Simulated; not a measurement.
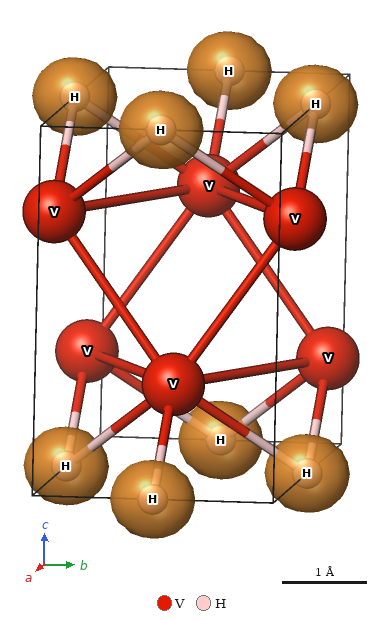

*V2H. Isosurface of the ELF at 0.85 (orange), seen slightly off an axis. Core shells and regions of very low density are left out. Sticks mark near contacts.*

Space group C2/m; computed without spin polarisation.

These are results of DFT PBE, scalar-relativistic, plane waves, PAW, not measurements.

In a PAW calculation such maps are meaningful between the atoms, not at the nuclei.

```xyz
6
Lattice="4.4344 0.0000 -0.0644 0.0000 2.9524 0.0000 -0.4890 0.0000 4.4268" Properties=species:S:1:pos:R:3 pbc="T T T"
V     0.8404    1.4762    3.2236
V     3.0577    0.0000    3.1914
V     0.8878    0.0000    1.1710
V     3.1050    1.4762    1.1388
H     0.0000    1.4762    0.0000
H     2.2172    0.0000   -0.0322
```

Question: Where are the electrons localised?

Answer: At this value the surface marks out two regions around hydrogen nuclei, counted in one cell of 6 atoms. Regions shared between cells count once. Along the contacts the grid gives the following. V–H (1.79 Å): the ELF climbs to about 1 towards the hydrogen. V–V (2.53 Å): the ELF is about 0.25 at the midpoint: no localised pair shows between them.

The PBE cell relaxation behind this (3 atoms in its input) needed 48 s on 2 threads (processor not recorded). Command: `dft run input.yaml --threads 2 --pin off --max-ram 5120MiB --backend cpu --events-out ev --progress --plain --runs-dir out`. The program was a development build.
